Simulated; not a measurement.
# Field-gradient calculation of SrO

- system: SrO (2 atoms in the cell)
- method: DFT, LDA, PAW with the program's default frozen-core files, scalar-relativistic, no spin polarisation

The structure derives from an entry of the Crystallography Open Database. It belongs to a series of runs on one base structure; here: zz strain of -1 %, PAW files.

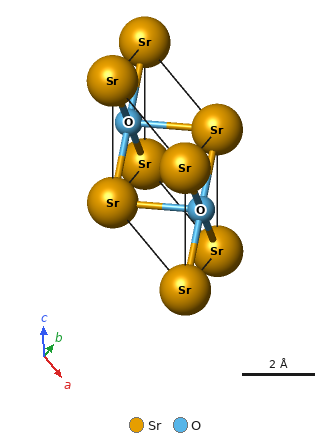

Figure 1. The input geometry (ball-and-stick view of the reduced cell, seen slightly off an axis).

The input
```yaml
crystal:
  lattice:
    - [0.0, 2.5698, 2.544102]
    - [2.5698, 0.0, 2.544102]
    - [2.5698, 2.5698, 0.0]
  atoms:
    - { symbol: Sr, position: [0.0, 0.0, 0.0] }
    - { symbol: O, position: [0.5, 0.5, 0.5] }
kpoints:
  mp_grid: { grid: [8, 8, 8] }
scf:
  occupations: { method: fermi_dirac, width: 0.02 }
hamiltonian:
  xc: lda
  pseudopotentials: { kind: paw }
output:
  forces: true
  stress: true
  eigenvalues: true
  efg: { contact_densities: true }
  write_density: true
  write_potential: true
  elf: true
  volumetric_format: npy
```

Run on 1 thread of Intel Xeon (Sapphire Rapids), 64 GiB of memory available, shared host.

Launched with:
```bash
dft run input.yaml --threads 1 --pin off --max-ram 3072MiB --backend cpu --events-out ev --progress --plain --runs-dir out
```

Output
```
Sr: output.efg is read without spin–orbit coupling, which moves field gradients at and beside such atoms by some per cent and up to a factor of two; PAW files take it under magnetization.noncollinear and magnetization.spin_orbit
Engine: dft, x86_64-unknown-linux-gnu
Pseudopotentials: kind: paw
Pseudopotential: Sr, paw, valence charge 10, recommended cutoff 420 eV (normal), Sr.paw
Pseudopotential: O, paw, valence charge 6, recommended cutoff 420 eV (normal), O.paw
Functional definition: SPW92
  exchange = slater_x
  correlation = pw_c
Crystal: 2 atoms, lattice volume = 33.602 Å³
Basis set: ecut = 420 eV, 645 PW (Γ)
Bands: 12, of which v1, the nominal top of the filled ones, is band 8 counted from 1 (7 counted from 0)
Symmetry: 16 space group operations
Space group: I4/mmm (ITA 139), of the structure as read, at distance tolerance 3.2e-5 Å
k-points: 59 of 512
Non-local potential: Sr, projectors of the file, l = 0: 3, l = 1: 2, l = 2: 2
Non-local potential: O, projectors of the file, l = 0: 2, l = 1: 2, l = 2: 1
PAW form: soft (Blöchl's): semilocal exchange-correlation on the pseudo side does not see the compensation charge
PAW frozen core: Sr, regenerated for the run's functional, and the local potential with it (the file was generated under x = pbe(κ = 0.804, μ = 0.2195149727645171), c = pbe(β = 0.06672455060314922))
PAW frozen core: O, regenerated for the run's functional, and the local potential with it (the file was generated under x = pbe(κ = 0.804, μ = 0.2195149727645171), c = pbe(β = 0.06672455060314922))
PAW one-centre angular grid: Sr, 110 points (default); XC on 64 Gauss nodes
PAW one-centre angular grid: O, 110 points (default); XC on 64 Gauss nodes
Initial density: superposition of atomic densities (neutral atoms: chi_scale 0, normalization atom), corrected by the library's trained network
Initial wavefunctions: pseudopotential atomic-orbital guess
Functional: x = slater, c = lda
SCF iter   1: F=—  HF=-4002.835427 eV  |F-HF|=—  |Δ(HF+E_count)|=         —  Δρ=1.63e-2  dr2=9.12e-2  ethr=1.77e-3  ⟨swp⟩=9.0  Hψ=5678  notcnv=0
preconditioner: auto → none  [insulator: Δε(μ)=2.817 eV  Ē_g=15.946 eV  σ=0.020 eV  W_gap=1.00  n_scr=8 (ndim 8)  ℏωp=24.0 eV  f_vac=0.000  D(μ)=0.00/eV (n_scr^D=0)  ε∞_Penn≈3.3]
SCF iter   2: F=—  HF=-4002.816715 eV  |F-HF|=—  |Δ(HF+E_count)|=   1.87e-2  Δρ=3.37e-3  dr2=3.65e-3  ethr=5.70e-4  ⟨swp⟩=2.0  Hψ=1363  notcnv=0
SCF iter   3: F=—  HF=-4002.816119 eV  |F-HF|=—  |Δ(HF+E_count)|=   5.96e-4  Δρ=9.59e-4  dr2=1.46e-4  ethr=2.28e-5  ⟨swp⟩=2.0  Hψ=892  notcnv=0
SCF iter   4: F=—  HF=-4002.816081 eV  |F-HF|=—  |Δ(HF+E_count)|=   3.76e-5  Δρ=7.44e-5  dr2=1.08e-6  ethr=9.13e-7  ⟨swp⟩=2.5  Hψ=1108  notcnv=0
SCF iter   5: F=—  HF=-4002.816083 eV  |F-HF|=—  |Δ(HF+E_count)|=   1.84e-6  Δρ=2.04e-5  dr2=5.90e-8  ethr=6.73e-9  ⟨swp⟩=2.0  Hψ=1180  notcnv=0
SCF iter   6: F=-4002.816083 eV  HF=-4002.816083 eV  |F-HF|=1.53e-10  |Δ(HF+E_count)|=   8.01e-9  Δρ=2.11e-6  dr2=7.33e-10  ethr=3.69e-10  ⟨swp⟩=7.0  Hψ=4555  notcnv=0
SCF 1 converged in 6 iterations: F = -4002.816083 eV  dr2 = 7.33e-10
  greatest PAW one-centre occupation: 0.987 electrons in one spin orbital (limit 2), on the Sr atom at site 0 (counted from 0), in its partial waves of l = 0
```

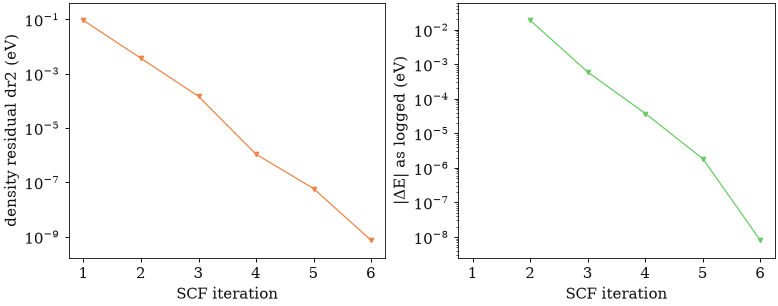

Figure 2. Convergence of the self-consistent field: density residual dr2 and size of the energy change against the SCF iteration. The residual falls at every step.

```
SCF converged after 6 iterations
Free energy (F): -4002.816083 eV
Harris-Foulkes:  -4002.816083 eV  (|F-HF|=1.53e-10)
Internal energy: -4002.816083 eV  (E = F + TS)
E sigma→0 (E₀):  -4002.816083 eV
Fermi energy:    9.222728 eV
--- Per-component energies (eV) ---
  E_band       = -60.243793
  E_kinetic    = 421.776455
  E_local      = -861.357034  (includes V_loc(G=0)·N_el)
  E_nonlocal   = 256.176374
  E_hartree    = 230.195374
  E_xc         = -245.975002
  E_vxc        = -257.504562  (∫ρ·V_xc dr)
  E_paw        = -2743.836605  (= ΣΔE_a)
  E_vpaw       = -79.727674  (= ΣTr[D̂ρ^β])
  E_aug_tail   = 0.002463  (compensation charges beyond the density's cutoff)
  E_ewald      = -1060.189165
  E_core_change = 0.391057  (= ΣΔE_core)
  E_smearing   = -0.000000  (= −TS)
  E_closure    = -0.000000  (closes the sum)
  Σ components = -4002.816083   (vs F -4002.816083, Δ=0.00e0)
--- Forces (eV/Å), atoms counted from 1 ---
  atom   1  Sr     0.00000000     0.00000000     0.00000000
  atom   2  O      0.00000000    -0.00000000    -0.00000000
  max |Σ_I F_I| component: 3.77e-29 eV/Å
--- Stress (GPa, compression-positive) ---
       -3.722801       0.000000      -0.000000
        0.000000      -3.722801      -0.000000
       -0.000000      -0.000000      -2.408788
  P = ⅓ Tr σ = -3.2848 GPa (-32.848 kbar)
--- PAW observables at the nuclei: V_zz in 10²¹ V/m², potentials from the cell's mean, atoms counted from 1 ---
  atom   1  Sr V_zz =    -1.078630   η = 0.0000   by run symmetry: allowed
            electrostatic potential = -5512.138771 V   contact ρ = 399267.183276 e/Å³
  atom   2  O  V_zz =    -0.348676   η = 0.0000   by run symmetry: allowed
            electrostatic potential = -625.621640 V   contact ρ = 2125.088376 e/Å³
--- Band table (eV; the first three rows and the last of 59) ---
  k-point 0: bands = ["-24.4129", "-7.1192", "-6.0553", "-6.0553", "-6.0521", "7.6320", "7.6320", "7.6705", "11.5336", "13.8112", "13.8112", "13.8900"]
  k-point 1: bands = ["-24.3912", "-7.5189", "-6.0698", "-6.0650", "-5.7064", "7.1722", "7.4343", "7.4564", "12.2475", "13.6614", "14.1260", "14.1726"]
  k-point 2: bands = ["-24.3382", "-8.1295", "-6.1042", "-6.0929", "-5.2220", "6.3225", "7.0075", "7.0194", "13.5789", "13.7988", "14.9841", "15.0128"]
  k-point 58: bands = ["-24.2142", "-7.0983", "-7.0931", "-6.4660", "-6.4660", "7.3063", "7.5643", "7.5643", "10.7703", "15.5352", "17.8841", "17.9771"]
```

File rho_z.tsv
```
# z_ang	rho[e/angstrom^3]
# format = dft-planar-average/11
# lattice	0.000000000	2.569800000	2.544102000
# lattice	2.569800000	0.000000000	2.544102000
# lattice	2.569800000	2.569800000	0.000000000
# sites	2
# site	38	0.000000000	0.000000000	0.000000000
# site	8	2.569800000	2.569800000	2.544102000
0.000000	5.718901e-1
0.145370	5.690227e-1
0.290740	5.549291e-1
0.436110	5.198435e-1
0.581479	4.625814e-1
0.726849	3.964197e-1
0.872219	3.426526e-1
1.017589	3.206441e-1
1.162959	3.434506e-1
1.308329	4.118150e-1
1.453698	5.062807e-1
1.599068	5.936588e-1
1.744438	6.448103e-1
1.889808	6.448103e-1
2.035178	5.936588e-1
2.180548	5.062807e-1
2.325917	4.118150e-1
2.471287	3.434506e-1
2.616657	3.206441e-1
2.762027	3.426526e-1
2.907397	3.964197e-1
3.052767	4.625814e-1
3.198136	5.198435e-1
3.343506	5.549291e-1
3.488876	5.690227e-1
```

File v_z.tsv
```
# z_ang	v_es[eV]	v_tot[eV]
# format = dft-planar-average/11
# xc	lda
# density_cutoff_ev	1680
# datasets	Sr=:simpson_from_first_knot:soft:shift=-1598758	O=:simpson_from_first_knot:soft:shift=-566719
# lattice	0.000000000	2.569800000	2.544102000
# lattice	2.569800000	0.000000000	2.544102000
# lattice	2.569800000	2.569800000	0.000000000
# sites	2
# site	38	0.000000000	0.000000000	0.000000000
# site	8	2.569800000	2.569800000	2.544102000
0.000000	-9.434348e0	-2.105691e1
0.145370	-8.701516e0	-2.025246e1
0.290740	-6.616542e0	-1.797061e1
0.436110	-3.560353e0	-1.463808e1
0.581479	-6.788356e-2	-1.084662e1
0.726849	3.234756e0	-7.274093e0
0.872219	5.887926e0	-4.418111e0
1.017589	7.350908e0	-2.843077e0
1.162959	7.605592e0	-2.571939e0
1.308329	7.347467e0	-2.887699e0
1.453698	6.950503e0	-3.376603e0
1.599068	6.519410e0	-3.894455e0
1.744438	6.233936e0	-4.231796e0
1.889808	6.233936e0	-4.231796e0
2.035178	6.519410e0	-3.894455e0
2.180548	6.950503e0	-3.376603e0
2.325917	7.347467e0	-2.887699e0
2.471287	7.605592e0	-2.571939e0
2.616657	7.350908e0	-2.843077e0
2.762027	5.887926e0	-4.418111e0
2.907397	3.234756e0	-7.274093e0
3.052767	-6.788356e-2	-1.084662e1
3.198136	-3.560353e0	-1.463808e1
3.343506	-6.616542e0	-1.797061e1
3.488876	-8.701516e0	-2.025246e1
```

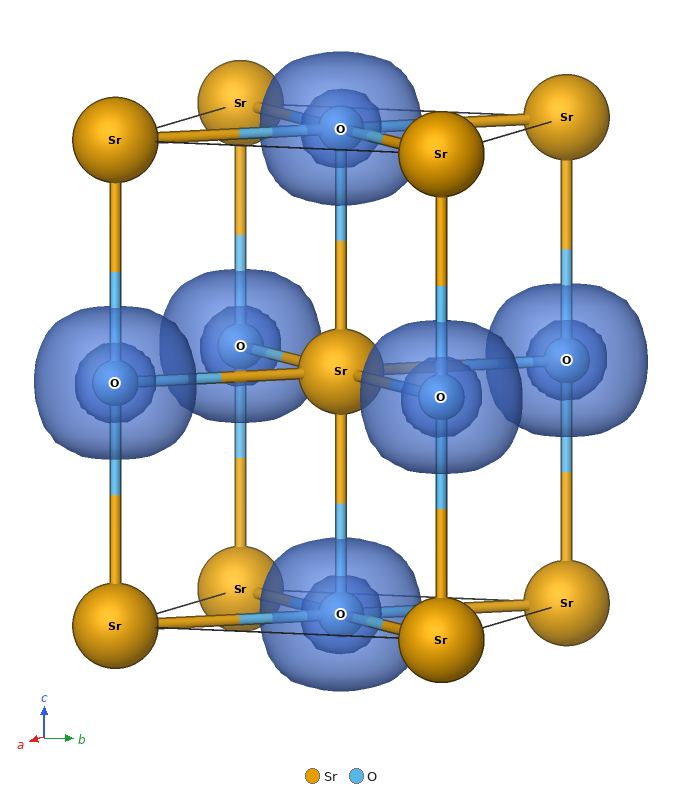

Figure 3. Isosurface of the ELF at 0.75 (blue), seen slightly off an axis. Only the valence region is drawn (cores and ρ < 0.01 e/Å³ removed). Sticks mark near contacts. The outline is the cell set on symmetry axes. Core electrons are frozen (PAW), so the fields are smoothed inside the atomic spheres.

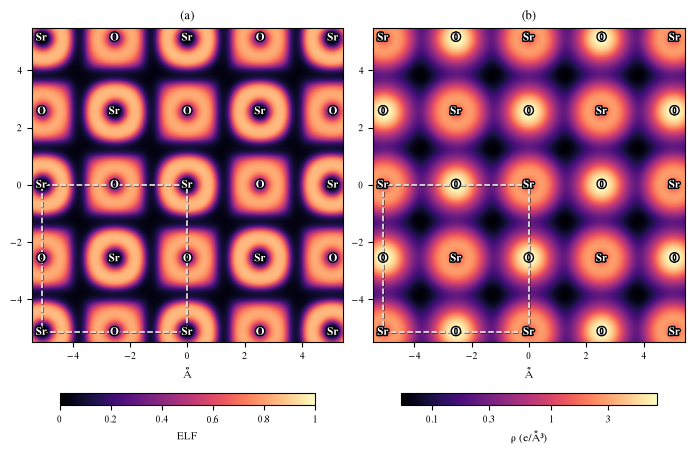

Figure 4. (a) electron localisation function; (b) valence electron density on the (110) plane of the conventional cell. The section cuts through Sr and O sites. Sr–O (2.54 Å): the density is about 0.25 e/Å³ at the midpoint; the ELF is about 0.10 at the midpoint (two separate closed shells). Away from the nuclei the density in this plane falls to 0.06 e/Å³ at its lowest. The strong features right at Sr lie inside the PAW spheres (semicore, d or f shells) and say nothing about bonding.

Results in brief

| quantity | value |
| --- | --- |
| outcome | converged |
| space group (tolerance 0.01 Å) | I4/mmm (139) |
| electrons treated | 16 |
| free energy | −4002.8161 eV |
| Fermi energy | 9.223 eV |
| gap on the k-point mesh | 3.10 eV |
| pressure | −3.28 GPa |
| field gradient V_zz (10²¹ V/m²) | Sr −1.08, O −0.35 |
| largest force (length of the vector) | under 0.001 eV/Å |
| wall time | 2.2 s |
| peak memory | 0.38 GiB |

Remarks

The program warns: the field gradients leave out spin–orbit coupling.
